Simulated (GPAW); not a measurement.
# The Rh L₃ absorption edge of InRh beside the emission into the same level

InRh in the cubic space group Pm3̄m, a = 3.196 Å. The absorbing Rh atom has eight In at 2.77 Å and six Rh at 3.20 Å as nearest neighbours. GPAW gave the spectrum, with LDA and dipole transitions into the empty bands. The core level stays filled, so the final states are those of the ground state. Each line is drawn as a Gaussian of 2.13 eV full width that widens to 3.5 eV at 25 eV.

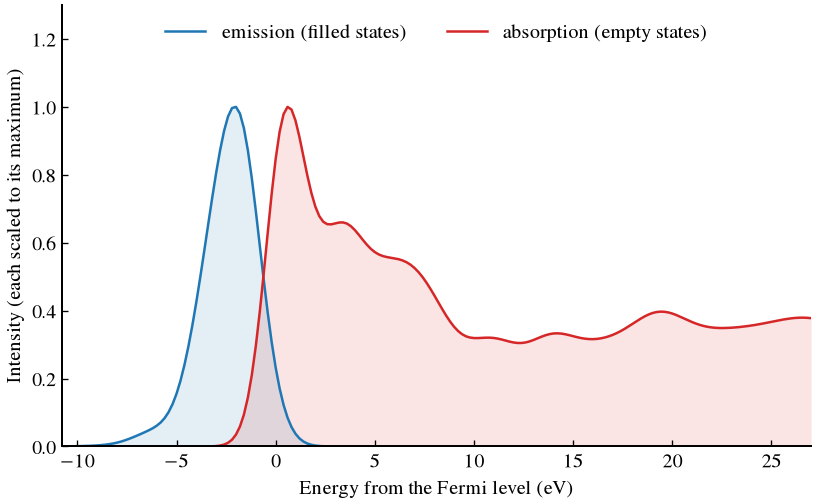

The emission is strongest 2.1 eV below the Fermi level, the absorption 0.6 eV above it. There is no gap on the mesh used, so the filled and empty parts meet. Both parts show the d and s character at the Rh atom: emission that of the filled bands, absorption that of the empty ones. Such bands belong to the neighbours as well. The L₂ edge, which follows at higher energy, isn't included. The missing core hole would change the absorption, in the first few eV most of all.

Unless a measurement is named, the values are calculated.

Wall times of the underlying runs (GPAW, LDA, InRh, 2 atoms, cutoff 430 eV), all on 4 MPI ranks of Arm Neoverse V2, shared host:

| run | k-mesh | spectrum's k-mesh | empty bands | wall time |
| --- | --- | --- | --- | --- |
| SCF | 8×8×8 | – | – | 5.7 s |
| core-level spectrum | 11×11×11 | 8×8×8 | 28 | 12 s |
